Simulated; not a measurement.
**CH4LiNSi: single-point calculation**

The run: single-point calculation of CH4LiNSi. Method and program: RKS B3LYP-D4/def2-TZVPP.

The geometry comes from this level: PBE0-D4/def2-TZVP.

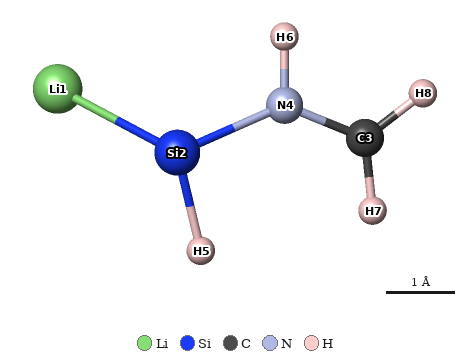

Figure 1. The structure as given in the input (ball-and-stick view, seen on its broad side; atoms are numbered from 1 in the order of the input). Sticks mark near contacts. Bond lengths as drawn: C–H 1.08 Å, C–N 1.31 Å, H–N 1.01 Å, H–Si 1.52 Å, Li–Si 2.45 Å and N–Si 1.80 Å.

Input
```yaml
crystal:
  periodic: [false, false, false]
  atoms:
    - {symbol: Li, position_ang: [-1.975450, 1.241649, -2.315918]}
    - {symbol: Si, position_ang: [0.196784, 0.918517, -1.228929]}
    - {symbol: C, position_ang: [0.388131, -0.700138, 1.151371]}
    - {symbol: N, position_ang: [0.076035, -0.479705, -0.103402]}
    - {symbol: H, position_ang: [0.523837, 1.959008, -0.172767]}
    - {symbol: H, position_ang: [-0.191667, -1.326177, -0.594833]}
    - {symbol: H, position_ang: [0.682660, 0.137345, 1.768816]}
    - {symbol: H, position_ang: [0.376703, -1.704060, 1.554447]}
basis:
  gaussian: {orbitals: def2-TZVPP}
hamiltonian: {xc: {name: B3LYP}, dispersion: d4}
```

Launched with:
```bash
dft run in.yaml --threads 2 --pin off --events-out ev --progress --plain --max-ram 4352MiB
```

Log
```
Functional definition: B3LYP
  name "B3LYP"
  cite "Stephens, Devlin, Chabalowski & Frisch, J. Phys. Chem. 98, 11623 (1994) doi:10.1021/j100096a001"
  cite "Becke, Phys. Rev. A 38, 3098 (1988) doi:10.1103/PhysRevA.38.3098"
  cite "Lee, Yang & Parr, Phys. Rev. B 37, 785 (1988) doi:10.1103/PhysRevB.37.785"
  cite "Vosko, Wilk & Nusair, Can. J. Phys. 58, 1200 (1980) doi:10.1139/p80-159"
  parameter a0 = 0.2
  parameter ax = 0.72
  parameter ac = 0.81
  exchange = (1 - a0 - ax)*slater_x + ax*b88_x + a0*exact_x
  correlation = (1 - ac)*vwn_rpa_c + ac*lyp_c
1007 factors; their error is unknown
mean field evaluation 1: about -10655.2329 eV, gradient 8.4e1 eV
mean field evaluation 2: about -10344.3898 eV, gradient 2.4e2 eV
mean field evaluation 4: about -10673.0024 eV, gradient 2.0e1 eV
mean field evaluation 8: about -10674.7111 eV, gradient 5.8e-1 eV
mean field evaluation 16: about -10674.7224 eV, gradient 2.1e-4 eV
mean field -10674.72238198 eV, -392.2888119512 hartree, gradient 4.1e-5 eV, S^2 0.000000; 0 other end points of the search recorded, 0 dependent functions left out
reference -10674.72265671 eV, -392.2888220471 hartree; 17, 17 occupied and 162, 162 virtual orbitals, 1007 factors
Total energy: -10674.97901137 eV, -392.2982429073 hartree
```

Summary

| quantity | value |
| --- | --- |
| outcome | converged |
| total energy | −10674.9790 eV |
| mean-field energy | −10674.7227 eV |
| dispersion energy | −0.2564 eV |
| SCF solution under orbital rotations | stable |
| hardware | 2 threads of Arm Neoverse V1, 23 GiB of memory available, shared host |
| wall time | 2.8 s (CPU time 5.2 s) |
| peak memory | 0.35 GiB |
